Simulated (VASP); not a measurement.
# TiO₂: crystal structure

Rutile (TiO₂), tetragonal, space group P4₂/mnm (No. 136), with a = 4.594 Å and c = 2.942 Å. This is the relaxed structure, by PBEsol in VASP.

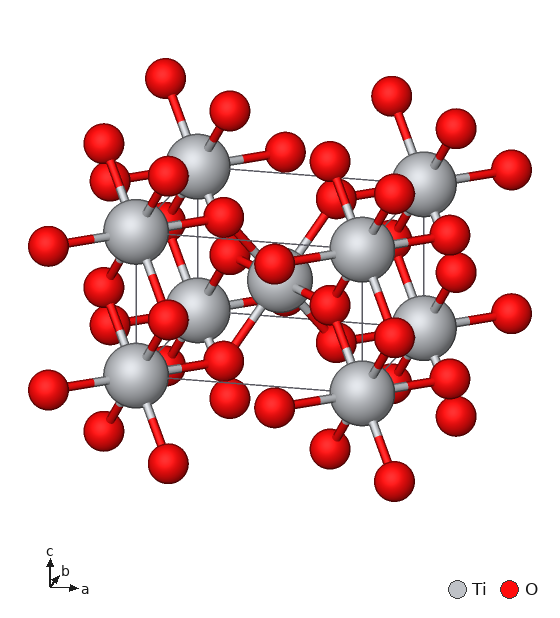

The frame is the conventional cell. Atoms beyond the cell are drawn where they complete the neighbours of those inside.

## Read from the plot

1. By how many O atoms is Ti surrounded, and in which shape?
2. And seen from O: to which atoms is it bound?
3. Which formula do these two numbers give?

## Answers

1. Six O, at the corners of an octahedron, 1.94–1.98 Å away.
2. To three Ti.
3. Each Ti has 6 bonds to O and each O has 3 to Ti, so there are 6/3 = 2 O for each Ti: TiO₂.

Run time: 29 s on 8 MPI ranks of Intel Xeon 6975P-C (Granite Rapids), shared host (VASP, cell relaxation, PBEsol, TiO2, 6 atoms, k-mesh 6×6×8, cutoff 520 eV).
